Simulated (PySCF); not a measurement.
# Butanal (C₄H₈O): NMR shifts and electronic excitations at several levels of theory

How much do the NMR shifts and electronic excitations of Butanal (C₄H₈O) (`CCCC=O`) depend on the level of theory, and what does each level cost?

Computed with PySCF 2.14.0, with density-fitted response routines of our own, on a single molecule in the gas phase. Atoms are numbered from 0 throughout.

**Measured values to compare with.**

Pretsch, Buehlmann, Badertscher, Structure Determination of Organic Compounds, 4th ed. (2009) reports, for a solution: ¹³C shift of C2 against TMS 45.7 ppm; ¹³C shift of C1 against TMS 15.7 ppm; ¹³C shift of C0 against TMS 13.3 ppm; ¹H shift of H10, H11 against TMS 2.37 ppm; ¹H shift of H8, H9 against TMS 1.64 ppm; ¹H shift of H5, H6, H7 against TMS 0.97 ppm.

NIST CCCBDB Release 22 (SRD 101), experimental dipoles reports, for the gas: dipole moment 2.72 D.

From NIST CCCBDB Release 22 (SRD 101), experimental polarizabilities, for the gas: polarisability 8.18 Å³.

How close the calculation comes is told below.

## Step 1: The molecule as given

13 atoms, charge 0, multiplicity 1; geometry from: MMFF94s. The atoms were then displaced at random by about 0.03 Å, so the start is not that level's minimum.

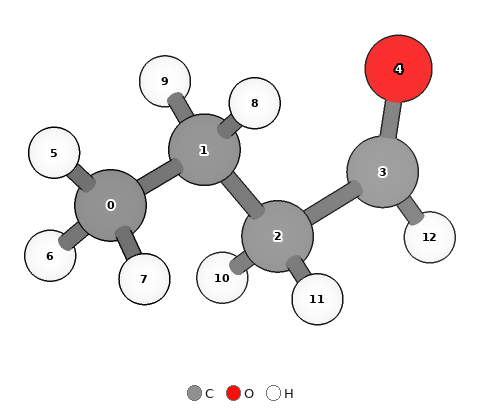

As it starts; carbon grey, oxygen red, hydrogen white, atoms numbered.

## Step 2: Geometry optimisation at PBE0-D3(BJ)/def2-SVP

Job settings and geometry (Å):

```
{"job": {"xc": "PBE0", "basis": "def2-SVP", "d3": "d3bj", "grid": 1, "shake": 0.03, "kind": "geom"}, "charge": 0, "multiplicity": 1}
C     -1.633930    -0.124440     0.667640
C     -0.282260    -0.527830     0.430460
C      0.482020     0.503060    -0.377220
C      2.068250     0.078010    -0.593040
O      2.438470    -1.007360    -0.221100
H     -2.267850    -0.782770     1.214990
H     -1.691240     0.885660     1.217260
H     -2.160410     0.124990    -0.315110
H     -0.279850    -1.456990    -0.036830
H      0.200310    -0.704010     1.439060
H      0.548250     1.456850     0.209640
H      0.105610     0.685600    -1.312700
H      2.503270     0.817110    -1.179440
```

The run is started by

```sh
$ OMP_NUM_THREADS=1 python probes_run.py task.json out
```

One launch serves the whole session: the jobs run in the order shown.

Log:

```text
step   0  E = -231.98336002  max force = 0.107913
step   1  E = -232.01542632  max force = 0.053887
step   2  E = -232.01995314  max force = 0.013884
step   3  E = -232.01654000  max force = 0.045959
step   4  E = -232.02070750  max force = 0.013500
step   5  E = -232.02123523  max force = 0.002495
step   6  E = -232.02126114  max force = 0.000745
step   7  E = -232.02127283  max force = 0.000344
optimisation converged
```

Wall time 35 s (1 thread of Arm Neoverse V1, shared host); peak memory 0.44 GiB.

The steps of the relaxation: (the energy doesn't fall at every step)

```tsv
step	energy from step 0 (eV)	largest force component (eV/Å)
0	0.0000	5.5491
1	-0.8726	2.7710
2	-0.9957	0.7139
3	-0.9029	2.3633
4	-1.0163	0.6942
5	-1.0306	0.1283
6	-1.0313	0.0383
7	-1.0317	0.0177
```

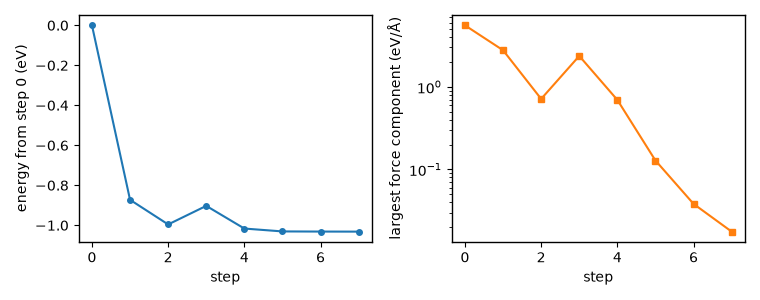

Energy and force, step by step.

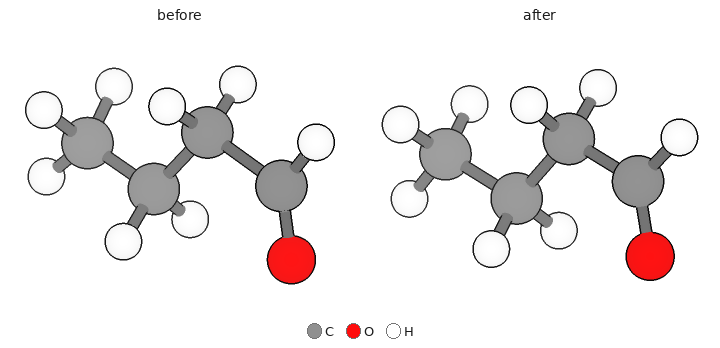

Before and after, at one scale.

Close pairs (by a distance rule), those that changed most:

```tsv
bond	before (Å)	after (Å)	change (Å)
C2–C3	1.656	1.501	-0.155
C0–C1	1.430	1.519	+0.089
C3–H12	1.039	1.123	+0.084
C2–H11	1.025	1.107	+0.082
C1–H8	1.040	1.102	+0.062
C0–H6	1.151	1.102	-0.049
C0–H7	1.142	1.102	-0.040
C0–H5	1.065	1.100	+0.035
```

The end geometry stands in the next job.

```tsv
at the end point	value
rotational constants (GHz, main isotopes)	15.098, 2.571, 2.291
dipole moment (D)	2.50
```

## Step 3: Shielding tensors: PBE0/cc-pVDZ

Job settings and geometry (Å):

```
{"job": {"kind": "nmr", "xc": "PBE0", "basis": "cc-pVDZ", "pop": true}, "charge": 0, "multiplicity": 1}
C     -1.673242    -0.196326     0.723323
C     -0.219064    -0.538675     0.445919
C      0.495525     0.516877    -0.378100
C      1.946127     0.225720    -0.632115
O      2.542408    -0.714366    -0.179382
H     -2.166326    -0.987628     1.307465
H     -1.764461     0.742173     1.293812
H     -2.244258    -0.069518    -0.210756
H     -0.146127    -1.506319    -0.077243
H      0.329852    -0.679774     1.390915
H      0.452163     1.510536     0.109794
H      0.009552     0.675292    -1.359564
H      2.468483     0.969888    -1.290456
```

Method: GIAO PBE0/cc-pVDZ NMR shielding, non-relativistic, gas phase.

Log:

```text
coarse grid: 10392 points
cycle   1  E = -232.0602636792  dE =  5.071e-01  |g| = 7.722e-01  |ddm| = 6.289e+00
cycle   2  E = -231.6602476077  dE =  4.000e-01  |g| = 1.605e+00  |ddm| = 3.126e+00
cycle   3  E = -232.1846466663  dE = -5.244e-01  |g| = 1.330e-01  |ddm| = 2.163e+00
cycle   4  E = -232.1884240462  dE = -3.777e-03  |g| = 6.068e-02  |ddm| = 3.127e-01
cycle   5  E = -232.1893054964  dE = -8.815e-04  |g| = 9.375e-03  |ddm| = 9.938e-02
cycle   6  E = -232.1893245038  dE = -1.901e-05  |g| = 3.257e-03  |ddm| = 1.624e-02
cycle   7  E = -232.1893268255  dE = -2.322e-06  |g| = 7.776e-04  |ddm| = 5.603e-03
final grid: 99016 points
cycle   8  E = -232.1953707849  dE = -8.377e-06  |g| = 1.075e-02  |ddm| = 4.958e-02
cycle   9  E = -232.1953189813  dE =  5.180e-05  |g| = 1.938e-02  |ddm| = 3.873e-02
cycle  10  E = -232.1953952560  dE = -7.627e-05  |g| = 2.346e-03  |ddm| = 2.466e-02
cycle  11  E = -232.1953964995  dE = -1.244e-06  |g| = 1.416e-04  |ddm| = 3.579e-03
cycle  12  E = -232.1953965039  dE = -4.421e-09  |g| = 6.198e-05  |ddm| = 3.299e-04
cycle  13  E = -232.1953965049  dE = -9.560e-10  |g| = 9.355e-06  |ddm| = 1.185e-04
converged SCF energy = -232.1953965049

GIAO shielding tensors (ppm)
atom      isotropic    diamagn.    paramagn.     s11        s22        s33       span
  0 C      181.269     244.765     -63.496    172.351    175.316    196.140     23.789
  1 C      178.076     245.364     -67.288    174.540    176.416    183.274      8.734
  2 C      147.135     251.497    -104.362    118.039    135.133    188.234     70.195
  3 C        3.481     249.294    -245.813    -89.408    -12.437    112.288    201.696
  4 O     -309.265     399.960    -709.226   -914.230   -397.574    384.008   1298.238
  5 H       30.141      28.348       1.793     25.795     27.830     36.797     11.002
  6 H       30.610      29.972       0.638     26.952     28.501     36.376      9.424
  7 H       30.603      30.139       0.465     26.856     28.615     36.340      9.484
  8 H       29.925      31.839      -1.913     25.455     28.978     35.343      9.888
  9 H       29.718      31.721      -2.003     25.023     28.937     35.193     10.170
 10 H       29.202      31.861      -2.660     26.399     28.199     33.006      6.607
 11 H       29.117      32.171      -3.053     26.152     28.128     33.073      6.921
 12 H       21.454      26.591      -5.137     19.291     19.895     25.177      5.886
```

It took 9.1 s on 1 thread of Arm Neoverse V1, shared host; peak memory 0.52 GiB.

Shifts follow as δ = σ(reference) − σ, with reference shieldings (ppm) from runs at the same level and on the same kind of geometry: ¹H TMS 31.29, ¹³C TMS 196.8, ¹⁷O H2O 343.3. The references are single molecules in the gas phase, so shifts against H2O, NH3, PH3, H3PO4 or CFCl3 are not on the usual liquid scales and can be off by tens of ppm. Atoms listed in one row are averaged.

```tsv
atoms	environment	σ (ppm)	δ (ppm)	measured
C3	aldehyde carbonyl carbon	3.5	193.3	–
C2	sp3 CH2 α to a carbonyl	147.1	49.6	45.7
C1	sp3 CH2	178.1	18.7	15.7
C0	methyl carbon	181.3	15.5	13.3
H12	hydrogen on an aldehyde carbonyl carbon	21.45	9.84	–
H10, H11	hydrogen on an sp3 CH2 α to a carbonyl	29.16	2.13	2.37
H8, H9	hydrogen on an sp3 CH2	29.82	1.47	1.64
H5, H6, H7	hydrogen on a methyl carbon	30.45	0.84	0.97
O4	aldehyde oxygen	-309.3	652.6	–
```

Measured values: solution, not stated per compound (mostly CDCl3 or CCl4); Pretsch, Buehlmann, Badertscher, Structure Determination of Organic Compounds, 4th ed. (2009), against TMS.

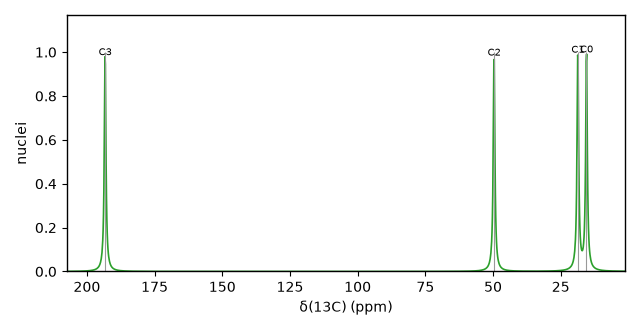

¹³C lines at the computed shifts, without couplings. Lines are broadened to a width of 0.71 ppm (Lorentzian).

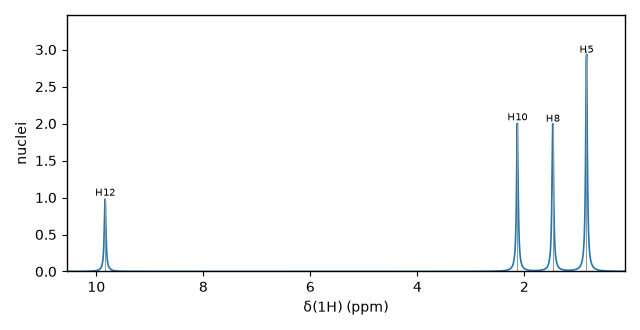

¹H lines at the computed shifts, without couplings. Lines are broadened to a width of 0.04 ppm (Lorentzian).

Charges from the same density, by scheme (e):

```tsv
atoms	Mulliken	IAO	Hirshfeld	ESP fit
C0	-0.08	-0.41	-0.11	-0.44
C1	-0.10	-0.24	-0.06	0.25
C2	-0.13	-0.30	-0.07	-0.16
C3	0.15	0.26	0.13	0.42
O4	-0.20	-0.38	-0.21	-0.43
```

Hirshfeld charges:

C0 -0.11; C1 -0.06; C2 -0.07; C3 0.13; O4 -0.21; H5 0.04; H6 0.04; H7 0.04; H8 0.04; H9 0.04; H10 0.05; H11 0.05; H12 0.03

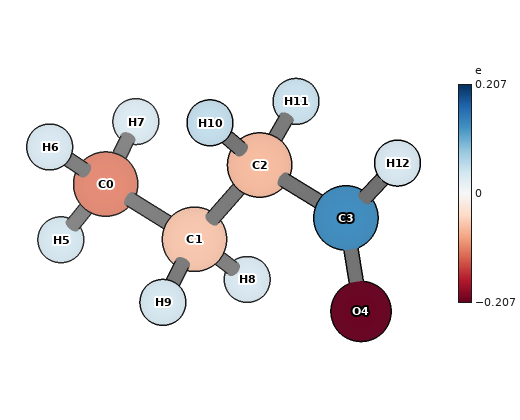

Hirshfeld charges, as colours on the atoms.

Mayer bond orders: C0–C1 1.10, C1–C2 1.05, C2–C3 1.02, C3–O4 2.20.

## Step 4: Shielding tensors: PBE0/cc-pVTZ

Same as in step 3 but for these lines:

```diff
@@ -1,2 +1,2 @@
-{"job": {"kind": "nmr", "xc": "PBE0", "basis": "cc-pVDZ", "pop": true}, "charge": 0, "multiplicity": 1}
+{"job": {"kind": "nmr", "xc": "PBE0", "basis": "cc-pVTZ", "pop": true}, "charge": 0, "multiplicity": 1}
 C     -1.673242    -0.196326     0.723323
```

With the program's defaults for keys left out, this is: GIAO PBE0/cc-pVTZ NMR shielding, non-relativistic, gas phase.

Log:

```text
coarse grid: 10392 points
cycle   1  E = -232.1454140654  dE =  4.646e-01  |g| = 7.916e-01  |ddm| = 6.920e+00
cycle   2  E = -231.7350678287  dE =  4.103e-01  |g| = 1.655e+00  |ddm| = 3.923e+00
cycle   3  E = -232.2694782121  dE = -5.344e-01  |g| = 1.465e-01  |ddm| = 2.926e+00
cycle   4  E = -232.2737775358  dE = -4.299e-03  |g| = 6.750e-02  |ddm| = 3.268e-01
cycle   5  E = -232.2748075192  dE = -1.030e-03  |g| = 1.055e-02  |ddm| = 1.041e-01
cycle   6  E = -232.2748300021  dE = -2.248e-05  |g| = 3.615e-03  |ddm| = 1.644e-02
cycle   7  E = -232.2748327464  dE = -2.744e-06  |g| = 8.398e-04  |ddm| = 7.102e-03
final grid: 99016 points
cycle   8  E = -232.2635952491  dE = -5.464e-05  |g| = 1.181e-02  |ddm| = 1.163e-01
cycle   9  E = -232.2635318018  dE =  6.345e-05  |g| = 2.190e-02  |ddm| = 4.205e-02
cycle  10  E = -232.2636214728  dE = -8.967e-05  |g| = 2.385e-03  |ddm| = 2.810e-02
cycle  11  E = -232.2636226637  dE = -1.191e-06  |g| = 2.435e-04  |ddm| = 3.849e-03
cycle  12  E = -232.2636226771  dE = -1.342e-08  |g| = 8.720e-05  |ddm| = 4.666e-04
cycle  13  E = -232.2636226788  dE = -1.746e-09  |g| = 1.923e-05  |ddm| = 1.674e-04
cycle  14  E = -232.2636226789  dE = -7.958e-11  |g| = 2.793e-06  |ddm| = 3.048e-05
converged SCF energy = -232.2636226789

GIAO shielding tensors (ppm)
atom      isotropic    diamagn.    paramagn.     s11        s22        s33       span
  0 C      172.629     242.519     -69.890    163.472    165.888    188.526     25.054
  1 C      169.487     242.267     -72.780    166.427    168.134    173.900      7.473
  2 C      136.269     248.107    -111.837    104.270    125.226    179.313     75.043
  3 C      -15.148     240.298    -255.446   -113.628    -28.433     96.618    210.246
  4 O     -334.651     402.668    -737.319   -944.788   -436.632    377.467   1322.255
  5 H       30.083      29.106       0.977     25.667     27.742     36.842     11.175
  6 H       30.586      29.698       0.888     26.889     28.420     36.449      9.560
  7 H       30.577      29.753       0.825     26.791     28.522     36.419      9.628
  8 H       29.825      30.849      -1.025     25.269     28.966     35.240      9.971
  9 H       29.604      30.822      -1.219     24.841     28.906     35.064     10.223
 10 H       29.005      31.161      -2.156     26.221     27.951     32.842      6.621
 11 H       28.884      31.349      -2.464     25.927     27.835     32.892      6.965
 12 H       21.188      27.029      -5.841     19.112     19.621     24.831      5.720
```

Run time: 32 s. Hardware: 1 thread of Arm Neoverse V1, shared host; peak memory 1 GiB.

In short: δ C3 202.4, C2 51.0, C1 17.8, C0 14.7, H12 10.10, H10 2.35 ppm (means over like atoms).

## Step 5: NMR shieldings: PBE0/aug-cc-pVDZ

Same as in step 4 but for these lines:

```diff
@@ -1,2 +1,2 @@
-{"job": {"kind": "nmr", "xc": "PBE0", "basis": "cc-pVTZ", "pop": true}, "charge": 0, "multiplicity": 1}
+{"job": {"kind": "nmr", "xc": "PBE0", "basis": "aug-cc-pVDZ", "pop": true}, "charge": 0, "multiplicity": 1}
 C     -1.673242    -0.196326     0.723323
```

Level: GIAO PBE0/aug-cc-pVDZ NMR shielding, non-relativistic, gas phase.

Log:

```text
coarse grid: 10392 points
cycle   1  E = -232.0814145597  dE =  4.941e-01  |g| = 7.513e-01  |ddm| = 7.799e+00
cycle   2  E = -231.6784046253  dE =  4.030e-01  |g| = 1.599e+00  |ddm| = 3.436e+00
cycle   3  E = -232.1999334369  dE = -5.215e-01  |g| = 1.357e-01  |ddm| = 2.473e+00
cycle   4  E = -232.2038032954  dE = -3.870e-03  |g| = 6.116e-02  |ddm| = 3.631e-01
cycle   5  E = -232.2047012674  dE = -8.980e-04  |g| = 8.705e-03  |ddm| = 1.214e-01
cycle   6  E = -232.2047174696  dE = -1.620e-05  |g| = 3.116e-03  |ddm| = 2.125e-02
cycle   7  E = -232.2047196218  dE = -2.152e-06  |g| = 7.710e-04  |ddm| = 6.338e-03
final grid: 99016 points
cycle   8  E = -232.2107787205  dE = -1.513e-05  |g| = 1.073e-02  |ddm| = 1.890e-01
cycle   9  E = -232.2107257042  dE =  5.302e-05  |g| = 1.956e-02  |ddm| = 4.640e-02
cycle  10  E = -232.2108028806  dE = -7.718e-05  |g| = 2.385e-03  |ddm| = 2.652e-02
cycle  11  E = -232.2108041630  dE = -1.282e-06  |g| = 1.520e-04  |ddm| = 3.995e-03
cycle  12  E = -232.2108041679  dE = -4.877e-09  |g| = 7.478e-05  |ddm| = 5.451e-04
cycle  13  E = -232.2108041693  dE = -1.396e-09  |g| = 1.304e-05  |ddm| = 1.847e-04
cycle  14  E = -232.2108041693  dE = -3.706e-11  |g| = 2.094e-06  |ddm| = 3.912e-05
converged SCF energy = -232.2108041693

GIAO shielding tensors (ppm)
atom      isotropic    diamagn.    paramagn.     s11        s22        s33       span
  0 C      180.740     207.714     -26.974    172.933    173.927    195.359     22.426
  1 C      176.832     205.673     -28.842    173.525    175.290    181.679      8.154
  2 C      145.000     222.303     -77.303    113.270    134.387    187.343     74.073
  3 C       -2.309     233.313    -235.621    -97.894    -18.110    109.078    206.971
  4 O     -291.234     395.287    -686.521   -873.854   -379.584    379.737   1253.590
  5 H       30.094      26.967       3.127     25.712     27.822     36.748     11.036
  6 H       30.630      26.304       4.326     27.011     28.478     36.400      9.389
  7 H       30.618      26.099       4.519     26.911     28.577     36.366      9.455
  8 H       29.835      25.956       3.878     25.346     28.989     35.169      9.823
  9 H       29.611      26.068       3.543     24.927     28.927     34.979     10.052
 10 H       28.978      27.042       1.935     26.191     27.973     32.769      6.578
 11 H       28.860      27.614       1.246     25.912     27.870     32.798      6.886
 12 H       21.075      27.466      -6.392     18.963     19.619     24.641      5.678
```

Run time: 19 s. Hardware: 1 thread of Arm Neoverse V1, shared host; peak memory 0.69 GiB.

In short: δ C3 197.4, C2 50.1, C1 18.3, C0 14.4, H12 10.32, H10 2.48 ppm (means over like atoms).

(Part 1 of 3 ends here.)
